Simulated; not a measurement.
# H$_{2}$: single-point calculation

- system: H$_{2}$
- method: RKS wB97X-V/def2-TZVPP

The geometry comes from this level: PBE0-D4/def2-TZVP.

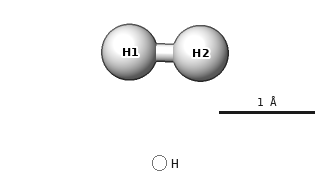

**Figure 1.** The structure as given in the input (ball-and-stick view, seen at a tilt; atoms are numbered from 1 in the order of the input).

Input file
```yaml
crystal:
  periodic: [false, false, false]
  atoms:
    - {symbol: H, position_ang: [0.812838, 2.152322, 0.900505]}
    - {symbol: H, position_ang: [0.069762, 2.209227, 0.864328]}
basis:
  gaussian: {orbitals: def2-TZVPP}
hamiltonian: {xc: {name: wB97X-V}}
```

Machine: 4 threads of Intel Xeon @ 2.50GHz, 180 GiB of memory available, shared host.

Run as:
```bash
dft run in.yaml --threads 4 --pin off --events-out ev --progress --plain --max-ram 9574MiB
```

What the program printed
```
Functional definition: wB97X-V
  name "wB97X-V"
  cite "Mardirossian & Head-Gordon, Phys. Chem. Chem. Phys. 16, 9904 (2014) doi:10.1039/C3CP54374A"
  cite "Becke, J. Chem. Phys. 107, 8554 (1997) doi:10.1063/1.475007"
  cite "Vydrov & Van Voorhis, J. Chem. Phys. 133, 244103 (2010) doi:10.1063/1.3521275"
  parameter omega = 0.3/bohr
  parameter cx = 0.167
  parameter cx1 = 0.603
  parameter cx2 = 1.194
  parameter css0 = 0.556
  parameter css1 = -0.257
  parameter cos0 = 1.219
  parameter cos1 = -1.850
  parameter b = 6.0
  parameter c = 0.01
  exchange = spin_sum(e_x_unif_sr(omega)*poly(b97_u_x, 1 - cx, cx1, cx2)) + cx*exact_x_sr(omega) + exact_x_lr(omega)
  correlation = spin_sum(e_c_pw_same_spin*poly(b97_u_same, css0, css1))
      + integral(e_c_pw_opposite_spin*poly(b97_u_opposite, cos0, cos1)) + vv10(b, c)
118 factors; their error is unknown
42 factors; integrals over basis functions are off by at most 3.0e-5 eV
mean field evaluation 1: about -31.8868 eV, gradient 2.2e0 eV
mean field evaluation 2: about -31.9003 eV, gradient 3.8e-1 eV
mean field evaluation 4: about -31.9087 eV, gradient 4.2e-1 eV
mean field evaluation 8: about -31.9086 eV, gradient 6.3e-5 eV
mean field -31.90860394 eV, -1.1726195663 hartree, gradient 8.8e-5 eV, S^2 0.000000; 0 other end points of the search recorded, 0 dependent functions left out
reference -31.90860294 eV, -1.1726195295 hartree; 1, 1 occupied and 27, 27 virtual orbitals, 118 factors
Total energy: -31.90860294 eV, -1.1726195295 hartree
```

Key numbers

```tsv
quantity	value
outcome	converged
total energy	−31.9086 eV
SCF solution under orbital rotations	stable
peak memory	0.43 GiB
```
